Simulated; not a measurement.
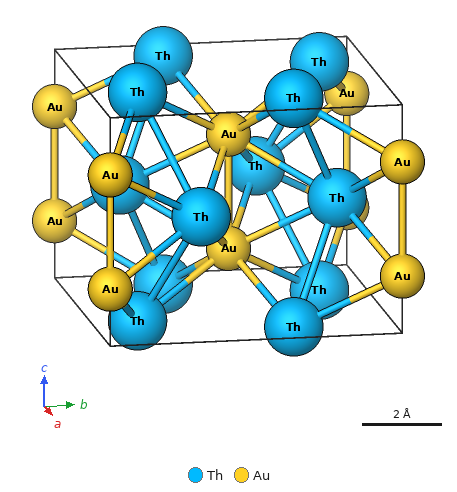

Fig. 1: The input geometry (ball-and-stick view of the cell 2 times as large as that of the calculation, set on its symmetry axes, seen slightly off an axis).

Geometry relaxation, with input and output: Th₂Au (part 1 of 2)

The run: geometry relaxation of Th₂Au (I4/mcm, 6 atoms in the cell). Method and program: DFT PBEsol + D3(BJ), scalar-relativistic, plane waves, PAW, no spin polarisation.

The structure derives from an entry of the Crystallography Open Database. It belongs to a series of runs on one base structure; here: volume × 1.08.

**Input**
```yaml
crystal:
  lattice:
    - [-3.7766295744, 3.7766295744, 2.9828168679]
    - [3.7766295744, -3.7766295744, 2.9828168679]
    - [3.7766295744, 3.7766295744, -2.9828168679]
  atoms:
    - { symbol: Th, position: [0.1584746494, 0.6584746494, 0.8169492989] }
    - { symbol: Th, position: [0.6584746494, 0.8415253506, 0.5] }
    - { symbol: Th, position: [0.8415253506, 0.3415253506, 0.1830507011] }
    - { symbol: Th, position: [0.3415253506, 0.1584746494, 0.5] }
    - { symbol: Au, position: [0.75, 0.75, 0.0] }
    - { symbol: Au, position: [0.25, 0.25, 0.0] }
basis:
  ecutwfc: 420
  ecutrho_ratio: 4
kpoints:
  mp_grid: { grid: [6, 6, 6] }
hamiltonian:
  xc: pbesol
  dispersion: d3bj
scf:
  occupations: { method: gaussian, width: 0.05 }
output:
  forces: true
  stress: true
  eigenvalues: true
relax:
  f_tol: 0.01
  max_steps: 40
  cell: { stress_tol: 0.1, fix: [volume] }
```

Machine: 8 threads of Arm Neoverse V2, 24 GiB of memory available, shared host.

Launched with:
```bash
dft run input.yaml --threads 8 --pin off --max-ram 12288MiB --backend cpu --events-out ev --progress --plain --runs-dir out
```

**What the program printed**
```
Engine: dft, aarch64-unknown-linux-gnu
Pseudopotentials: kind: paw
Pseudopotential: Th, paw, valence charge 12, recommended cutoff 420 eV (normal), Th.paw
Pseudopotential: Au, paw, valence charge 19, recommended cutoff 420 eV (normal), Au.paw
Functional definition: PBEsol
  exchange = pbesol_x
  correlation = pbesol_c
Crystal: 6 atoms, lattice volume = 170.175 Å³
Basis set: ecut = 420 eV, 3313 PW (Γ), exchange–correlation on 90×90×90 points (8 copies of the dense FFT grid, shifted against one another)
Bands: 52, of which v1, the nominal top of the filled ones, is band 43 counted from 1 (42 counted from 0)
Symmetry: 16 space group operations
Space group: I4/mcm (ITA 140), of the structure as read, at distance tolerance 5.5e-5 Å
k-points: 30 of 216
Non-local potential: Th, projectors of the file, l = 0: 3, l = 1: 2, l = 2: 2, l = 3: 3
Non-local potential: Au, projectors of the file, l = 0: 3, l = 1: 2, l = 2: 2, l = 3: 1
PAW form: soft (Blöchl's): semilocal exchange-correlation on the pseudo side does not see the compensation charge
PAW frozen core: Th, regenerated for the run's functional, and the local potential with it (the file was generated under x = pbe(κ = 0.804, μ = 0.2195149727645171), c = pbe(β = 0.06672455060314922))
PAW frozen core: Au, regenerated for the run's functional, and the local potential with it (the file was generated under x = pbe(κ = 0.804, μ = 0.2195149727645171), c = pbe(β = 0.06672455060314922))
PAW one-centre angular grid: Th, 590 points (default); XC on 64 Gauss nodes
PAW one-centre angular grid: Au, 590 points (default); XC on 64 Gauss nodes
Initial density: superposition of atomic densities (neutral atoms: chi_scale 0, normalization atom), corrected by the library's trained network
Initial wavefunctions: pseudopotential atomic-orbital guess
Functional: x = pbesol(κ = 0.804, μ = 0.12345679012345678), c = pbesol(β = 0.046)
SCF iter   1: F=—  HF=-78244.583552 eV  |F-HF|=—  |Δ(HF+E_count)|=         —  Δρ=6.89e-3  dr2=1.15e-1  ethr=1.77e-3  ⟨swp⟩=8.2  Hψ=6794  notcnv=0
preconditioner: auto → Kerker (q_TF=auto, 2.435 Å⁻¹)  [metal: Δε(μ)=0.020 eV  Ē_g=9.845 eV  σ=0.050 eV  W_gap=0.21  n_scr=46 (ndim 8)  ℏωp=22.4 eV  f_vac=0.000  D(μ)=7.72/eV (n_scr^D=70)]
SCF iter   2: F=—  HF=-78244.579797 eV  |F-HF|=—  |Δ(HF+E_count)|=   3.76e-3  Δρ=3.37e-3  dr2=1.35e-2  ethr=1.33e-4  ⟨swp⟩=2.2  Hψ=2396  notcnv=0  defer=20
SCF iter   3: F=—  HF=-78244.580125 eV  |F-HF|=—  |Δ(HF+E_count)|=   3.28e-4  Δρ=1.32e-3  dr2=2.44e-3  ethr=1.57e-5  ⟨swp⟩=1.3  Hψ=1542  notcnv=0  defer=20
SCF iter   4: F=—  HF=-78244.580220 eV  |F-HF|=—  |Δ(HF+E_count)|=   9.56e-5  Δρ=1.70e-4  dr2=4.45e-5  ethr=2.84e-6  ⟨swp⟩=2.3  Hψ=2017  notcnv=0  defer=20
SCF iter   5: F=—  HF=-78244.580378 eV  |F-HF|=—  |Δ(HF+E_count)|=   1.58e-4  Δρ=4.47e-5  dr2=4.15e-6  ethr=5.18e-8  ⟨swp⟩=2.2  Hψ=2445  notcnv=0  defer=25
SCF iter   6: F=—  HF=-78244.580378 eV  |F-HF|=—  |Δ(HF+E_count)|=   1.84e-7  Δρ=1.13e-5  dr2=2.47e-7  ethr=4.83e-9  ⟨swp⟩=2.4  Hψ=2461  notcnv=0  defer=31
SCF iter   7: F=-78244.580378 eV  HF=-78244.580378 eV  |F-HF|=7.09e-9  |Δ(HF+E_count)|=   1.42e-8  Δρ=2.83e-6  dr2=1.20e-8  ethr=1.16e-10  ⟨swp⟩=14.4  Hψ=7042  notcnv=0
SCF 1 converged in 7 iterations: F = -78244.580378 eV  dr2 = 1.20e-8
  greatest PAW one-centre occupation: 1.001 electrons in one spin orbital (limit 2), on the Au atom at site 5 (counted from 0), in its partial waves of l = 0
relax step   1: F+E_penalty+E_count = -78244.58037774 eV  Δ(F+E_penalty+E_count) = +0.000e0 eV  max|allowed force component| = 2.037e-2 eV/Å  Δτ_max = 0.0000 Å  P = -8.291 GPa  Ω = 170.175 Å³  fix = [volume]  reactions: volume -8.291 GPa  (7 SCF iters, dr2 threshold 1.00e-7 eV, accepted)
Initial density: handed on by an earlier stage of this run
Initial wavefunctions: those handed on with the density
iter 1 solved again at ethr=6.43e-6 eV; its pass at ethr=3.10e-3 eV (dr2=5.53e-3 eV) is discarded
SCF iter   1: F=—  HF=-78244.582169 eV  |F-HF|=—  |Δ(HF+E_count)|=         —  Δρ=9.30e-4  dr2=5.40e-3  ethr=6.43e-6  ⟨swp⟩=2.0  Hψ=7227  notcnv=0
preconditioner: auto → Kerker (q_TF=auto, 2.435 Å⁻¹)  [metal: Δε(μ)=0.012 eV  Ē_g=9.887 eV  σ=0.050 eV  W_gap=0.13  n_scr=46 (ndim 8)  ℏωp=22.4 eV  f_vac=0.000  D(μ)=8.72/eV (n_scr^D=70)]
SCF iter   2: F=—  HF=-78244.581437 eV  |F-HF|=—  |Δ(HF+E_count)|=   7.33e-4  Δρ=4.87e-4  dr2=1.49e-3  ethr=6.28e-6  ⟨swp⟩=1.0  Hψ=1562  notcnv=0
SCF iter   3: F=—  HF=-78244.581163 eV  |F-HF|=—  |Δ(HF+E_count)|=   2.73e-4  Δρ=7.49e-5  dr2=1.60e-5  ethr=1.73e-6  ⟨swp⟩=2.0  Hψ=1788  notcnv=0
SCF iter   4: F=—  HF=-78244.581322 eV  |F-HF|=—  |Δ(HF+E_count)|=   1.58e-4  Δρ=2.91e-5  dr2=1.54e-6  ethr=1.86e-8  ⟨swp⟩=2.0  Hψ=2174  notcnv=0
SCF iter   5: F=—  HF=-78244.581321 eV  |F-HF|=—  |Δ(HF+E_count)|=   3.79e-7  Δρ=6.96e-6  dr2=2.22e-7  ethr=1.79e-9  ⟨swp⟩=2.0  Hψ=2499  notcnv=0
SCF iter   6: F=-78244.581321 eV  HF=-78244.581321 eV  |F-HF|=1.25e-9  |Δ(HF+E_count)|=   3.23e-8  Δρ=1.33e-6  dr2=3.36e-9  ethr=8.85e-11  ⟨swp⟩=9.6  Hψ=7004  notcnv=0
SCF 2 converged in 6 iterations: F = -78244.581321 eV  dr2 = 3.36e-9
relax step   2: F+E_penalty+E_count = -78244.58132115 eV  Δ(F+E_penalty+E_count) = -9.434e-4 eV  max|allowed force component| = 1.164e-2 eV/Å  Δτ_max = 0.0080 Å  P = -8.205 GPa  Ω = 170.175 Å³  energy of the carried Pulay correction = -1.478e-17 eV  fix = [volume]  reactions: volume -8.205 GPa  (6 SCF iters, dr2 threshold 7.61e-8 eV, accepted)
Basis set: ecut = 420 eV, 3307 PW (Γ), exchange–correlation on 90×90×90 points (8 copies of the dense FFT grid, shifted against one another)
iter 1 solved again at ethr=1.39e-6 eV; its pass at ethr=3.10e-3 eV (dr2=1.19e-3 eV) is discarded
SCF iter   1: F=—  HF=-78244.582289 eV  |F-HF|=—  |Δ(HF+E_count)|=         —  Δρ=5.94e-4  dr2=8.45e-4  ethr=1.39e-6  ⟨swp⟩=2.5  Hψ=8020  notcnv=0
preconditioner: auto → Kerker (q_TF=auto, 2.435 Å⁻¹)  [metal: Δε(μ)=0.017 eV  Ē_g=9.885 eV  σ=0.050 eV  W_gap=0.19  n_scr=46 (ndim 8)  ℏωp=22.4 eV  f_vac=0.000  D(μ)=7.74/eV (n_scr^D=70)]
SCF iter   2: F=—  HF=-78244.582133 eV  |F-HF|=—  |Δ(HF+E_count)|=   1.57e-4  Δρ=3.22e-4  dr2=2.34e-4  ethr=9.82e-7  ⟨swp⟩=1.2  Hψ=1567  notcnv=0
SCF iter   3: F=—  HF=-78244.582054 eV  |F-HF|=—  |Δ(HF+E_count)|=   7.89e-5  Δρ=8.69e-5  dr2=2.45e-5  ethr=2.72e-7  ⟨swp⟩=2.0  Hψ=2110  notcnv=0
SCF iter   4: F=—  HF=-78244.582206 eV  |F-HF|=—  |Δ(HF+E_count)|=   1.52e-4  Δρ=2.53e-5  dr2=9.61e-7  ethr=2.85e-8  ⟨swp⟩=2.0  Hψ=2517  notcnv=0
SCF iter   5: F=-78244.582206 eV  HF=-78244.582206 eV  |F-HF|=5.52e-9  |Δ(HF+E_count)|=   1.97e-7  Δρ=4.28e-6  dr2=2.10e-8  ethr=8.40e-11  ⟨swp⟩=7.4  Hψ=7744  notcnv=0
SCF 3 converged in 5 iterations: F = -78244.582206 eV  dr2 = 2.10e-8
relax step   3: F+E_penalty+E_count = -78244.58220568 eV  Δ(F+E_penalty+E_count) = -8.845e-4 eV  max|allowed force component| = 1.158e-2 eV/Å  Δτ_max = 0.0011 Å  P = -8.149 GPa  Ω = 170.175 Å³  energy of the carried Pulay correction = +7.391e-18 eV  fix = [volume]  reactions: volume -8.149 GPa  (5 SCF iters, dr2 threshold 7.22e-8 eV, accepted)
Basis set: ecut = 420 eV, 3339 PW (Γ), exchange–correlation on 90×90×90 points (8 copies of the dense FFT grid, shifted against one another)
iter 1 solved again at ethr=9.60e-6 eV; its pass at ethr=3.10e-3 eV (dr2=8.26e-3 eV) is discarded
SCF iter   1: F=—  HF=-78244.582448 eV  |F-HF|=—  |Δ(HF+E_count)|=         —  Δρ=2.00e-3  dr2=8.39e-3  ethr=9.60e-6  ⟨swp⟩=2.0  Hψ=8766  notcnv=0
preconditioner: auto → Kerker (q_TF=auto, 2.435 Å⁻¹)  [metal: Δε(μ)=0.027 eV  Ē_g=9.890 eV  σ=0.050 eV  W_gap=0.30  n_scr=46 (ndim 8)  ℏωp=22.4 eV  f_vac=0.000  D(μ)=5.56/eV (n_scr^D=46)]
SCF iter   2: F=—  HF=-78244.580606 eV  |F-HF|=—  |Δ(HF+E_count)|=   1.84e-3  Δρ=1.17e-3  dr2=3.05e-3  ethr=9.60e-6  ⟨swp⟩=1.1  Hψ=1563  notcnv=0
SCF iter   3: F=—  HF=-78244.579595 eV  |F-HF|=—  |Δ(HF+E_count)|=   1.01e-3  Δρ=1.40e-4  dr2=4.59e-5  ethr=3.55e-6  ⟨swp⟩=2.0  Hψ=2167  notcnv=0
SCF iter   4: F=—  HF=-78244.579746 eV  |F-HF|=—  |Δ(HF+E_count)|=   1.51e-4  Δρ=4.85e-5  dr2=5.12e-6  ethr=5.34e-8  ⟨swp⟩=2.5  Hψ=2434  notcnv=0
SCF iter   5: F=—  HF=-78244.579745 eV  |F-HF|=—  |Δ(HF+E_count)|=   1.19e-6  Δρ=1.44e-5  dr2=4.35e-7  ethr=5.96e-9  ⟨swp⟩=2.5  Hψ=2834  notcnv=0
SCF iter   6: F=-78244.579745 eV  HF=-78244.579745 eV  |F-HF|=1.03e-8  |Δ(HF+E_count)|=   5.35e-8  Δρ=3.99e-6  dr2=2.36e-8  ethr=5.61e-11  ⟨swp⟩=10.9  Hψ=7543  notcnv=0
SCF 4 converged in 6 iterations: F = -78244.579745 eV  dr2 = 2.36e-8
relax step   4: F+E_penalty+E_count = -78244.57974502 eV  Δ(F+E_penalty+E_count) = +2.461e-3 eV  max|allowed force component| = 2.262e-2 eV/Å  Δτ_max = 0.0021 Å  P = -7.953 GPa  Ω = 170.175 Å³  energy of the carried Pulay correction = +7.391e-18 eV  fix = [volume]  (6 SCF iters, dr2 threshold 4.82e-8 eV, rejected (line search))
Basis set: ecut = 420 eV, 3331 PW (Γ), exchange–correlation on 90×90×90 points (8 copies of the dense FFT grid, shifted against one another)
iter 1 solved again at ethr=5.67e-6 eV; its pass at ethr=3.10e-3 eV (dr2=4.88e-3 eV) is discarded
SCF iter   1: F=—  HF=-78244.584256 eV  |F-HF|=—  |Δ(HF+E_count)|=         —  Δρ=1.47e-3  dr2=4.78e-3  ethr=5.67e-6  ⟨swp⟩=2.3  Hψ=9091  notcnv=0
preconditioner: auto → Kerker (q_TF=auto, 2.435 Å⁻¹)  [metal: Δε(μ)=0.027 eV  Ē_g=9.880 eV  σ=0.050 eV  W_gap=0.28  n_scr=46 (ndim 8)  ℏωp=22.4 eV  f_vac=0.000  D(μ)=7.16/eV (n_scr^D=70)]
SCF iter   2: F=—  HF=-78244.583273 eV  |F-HF|=—  |Δ(HF+E_count)|=   9.83e-4  Δρ=8.46e-4  dr2=1.64e-3  ethr=5.56e-6  ⟨swp⟩=1.1  Hψ=1569  notcnv=0
SCF iter   3: F=—  HF=-78244.582761 eV  |F-HF|=—  |Δ(HF+E_count)|=   5.12e-4  Δρ=1.24e-4  dr2=3.76e-5  ethr=1.91e-6  ⟨swp⟩=2.0  Hψ=2129  notcnv=0
SCF iter   4: F=—  HF=-78244.582752 eV  |F-HF|=—  |Δ(HF+E_count)|=   8.87e-6  Δρ=5.29e-5  dr2=4.47e-6  ethr=4.38e-8  ⟨swp⟩=2.0  Hψ=2475  notcnv=0
SCF iter   5: F=—  HF=-78244.582910 eV  |F-HF|=—  |Δ(HF+E_count)|=   1.58e-4  Δρ=9.21e-6  dr2=1.32e-7  ethr=5.20e-9  ⟨swp⟩=2.1  Hψ=2208  notcnv=0
SCF iter   6: F=—  HF=-78244.582910 eV  |F-HF|=—  |Δ(HF+E_count)|=   6.07e-9  Δρ=1.45e-6  dr2=3.16e-9  ethr=1.54e-10  ⟨swp⟩=2.2  Hψ=2158  notcnv=0
SCF iter   7: F=-78244.582910 eV  HF=-78244.582910 eV  |F-HF|=1.46e-11  |Δ(HF+E_count)|=  3.78e-10  Δρ=2.11e-7  dr2=7.91e-11  ethr=1.00e-12  ⟨swp⟩=9.8  Hψ=7046  notcnv=0
SCF 5 converged in 7 iterations: F = -78244.582910 eV  dr2 = 7.91e-11
relax step   5: F+E_penalty+E_count = -78244.58291030 eV  Δ(F+E_penalty+E_count) = -7.046e-4 eV  max|allowed force component| = 2.712e-3 eV/Å  Δτ_max = 0.0025 Å  P = -8.119 GPa  Ω = 170.175 Å³  fix = [volume]  reactions: volume -8.119 GPa  (7 SCF iters, accepted)
Initial wavefunctions: pseudopotential atomic-orbital guess (no wavefunctions were taken with the density)
iter 1 solved again at ethr=4.36e-6 eV; its pass at ethr=3.10e-3 eV (dr2=3.75e-3 eV) is discarded
SCF iter   1: F=—  HF=-78244.582732 eV  |F-HF|=—  |Δ(HF+E_count)|=         —  Δρ=7.16e-5  dr2=2.07e-7  ethr=4.36e-6  ⟨swp⟩=3.0  Hψ=10588  notcnv=0
eigensolver tolerance schedule: the retry pair's looser diagonalisation over-reported the residual by 18135.79 of it (diagonalisation noise at an unbounded share of the residual, at the tolerance the schedule requests for it); recorded, not acted on — ethr = c·dr2/N_el stays at c = 1.0e-1
preconditioner: auto → Kerker (q_TF=auto, 2.435 Å⁻¹)  [metal: Δε(μ)=0.023 eV  Ē_g=9.883 eV  σ=0.050 eV  W_gap=0.25  n_scr=46 (ndim 8)  ℏωp=22.4 eV  f_vac=0.000  D(μ)=7.03/eV (n_scr^D=70)]
SCF iter   2: F=—  HF=-78244.582894 eV  |F-HF|=—  |Δ(HF+E_count)|=   1.62e-4  Δρ=3.63e-5  dr2=5.24e-8  ethr=2.41e-10  ⟨swp⟩=3.6  Hψ=3961  notcnv=0
SCF iter   3: F=—  HF=-78244.582894 eV  |F-HF|=—  |Δ(HF+E_count)|=   4.02e-7  Δρ=8.08e-7  dr2=9.28e-10  ethr=6.09e-11  ⟨swp⟩=2.0  Hψ=1739  notcnv=0
SCF iter   4: F=-78244.582894 eV  HF=-78244.582894 eV  |F-HF|=0.00e0  |Δ(HF+E_count)|=  1.31e-10  Δρ=2.33e-7  dr2=2.56e-11  ethr=1.00e-12  ⟨swp⟩=10.2  Hψ=6956  notcnv=0
SCF 6 converged in 4 iterations: F = -78244.582894 eV  dr2 = 2.56e-11
relax step   6: F+E_penalty+E_count = -78244.58289419 eV  Δ(F+E_penalty+E_count) = +1.611e-5 eV  max|allowed force component| = 2.697e-3 eV/Å  Δτ_max = 0.0000 Å  P = -8.119 GPa  Ω = 170.175 Å³  fix = [volume]  reactions: volume -8.119 GPa  stress off target by 6.73e-2 GPa on what of the cell is left free  SCF on the basis re-selected at this cell (its energy is not comparable with the rows above)  (4 SCF iters)
```

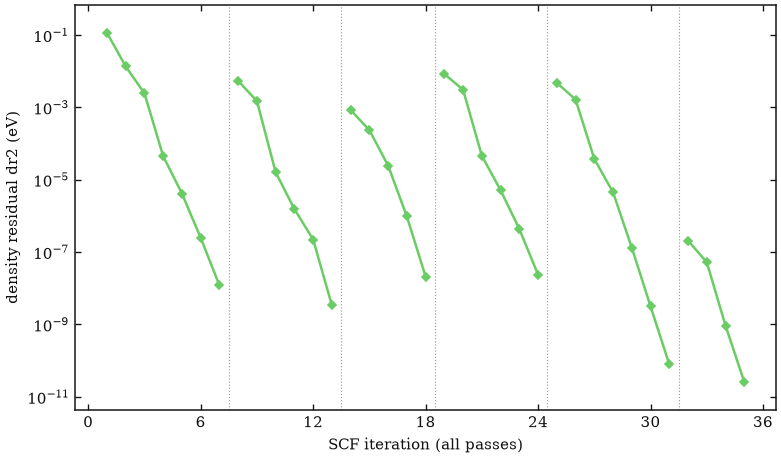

Fig. 2: Convergence of the self-consistent field: density residual dr2 against the SCF iteration. The dotted lines part the SCF passes of the relaxation: geometry steps, rejected trials and re-solves on a re-selected basis. The 6 passes take 4 to 7 iterations each, 35 in all.

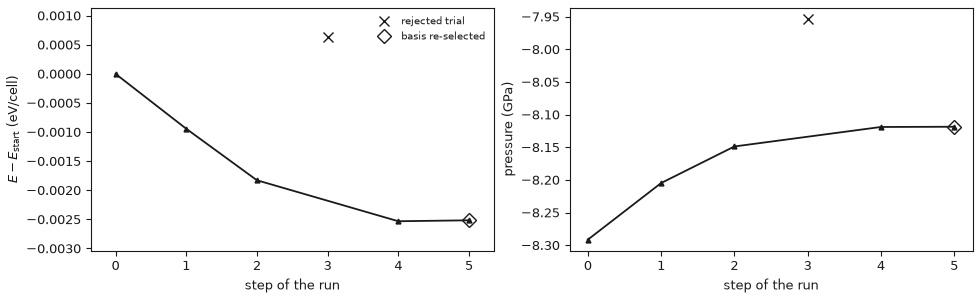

Fig. 3: Progress of the relaxation, step by step (the first geometry is step 0 here and step 1 in the log).

Time and hardware: the run behind this (6 atoms in its input) needed 12 s on 8 threads of Arm Neoverse V2. The machine was shared, so the time is rough. The program was a development build.
